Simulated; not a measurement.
Given this structure:

```
Zr S
1.0
     4.97040    0.00000    0.00000
     0.00000    3.55435    0.00000
    -1.05731    0.00000    8.51810
Zr S
2 6
Direct
  0.28404 0.75000 0.66108
  0.71596 0.25000 0.33892
  0.87802 0.75000 0.15306
  0.12198 0.25000 0.84694
  0.23717 0.25000 0.44183
  0.76283 0.75000 0.55817
  0.53850 0.25000 0.83703
  0.46150 0.75000 0.16297
```

What does this file describe?

This is ZrS3. The atoms follow space group P2_1/m (No. 11); the Bravais lattice is primitive monoclinic. The cell comprises 2 formula units: 2 Zr, 6 S. About every Zr there are eight S at 2.56 to 2.64 Å. S takes three kinds of site: 2e with two Zr and one S in a trigonal pyramidal arrangement (2.58 Å to Zr, 2.08 Å to S); 2e with four Zr at 2.58 to 2.64 Å; 2e with two Zr and one S in a trigonal pyramidal arrangement (2.56 Å to Zr, 2.08 Å to S). Not all metal-metal contacts are counted. The bonds build ZrS3 layers parallel to (001).

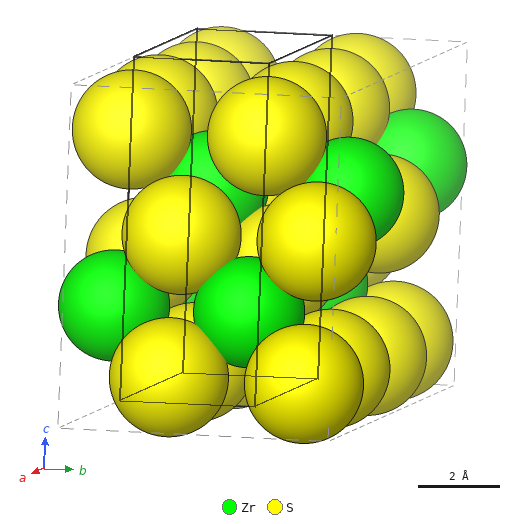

Structure drawing (space-filling), viewed slightly off an axis. A block of 2×2×1 cells is shown, with one conventional unit cell in solid outline. Colours: zirconium green, sulfur yellow.

Its origin is a structure listed in the Materials Project. Earlier steps of the study may have refined or changed the cell and positions. It was run through an electronic-structure code as a DFT input.

At this level of theory the cell isn't at rest (compressed, at 4 GPa), so its distances can differ from those at equilibrium, the more so the softer the solid.

Run time: the run behind this (8 atoms in its input, 2 SCF iterations) needed 47 s on 2 threads of Arm Neoverse V1, with a peak memory of 0.58 GiB. Command: `dft run input.yaml --threads 2 --pin off --max-ram 5120MiB --backend cpu --events-out ev --progress --plain --runs-dir out`. The host was shared, and the program was a development build.
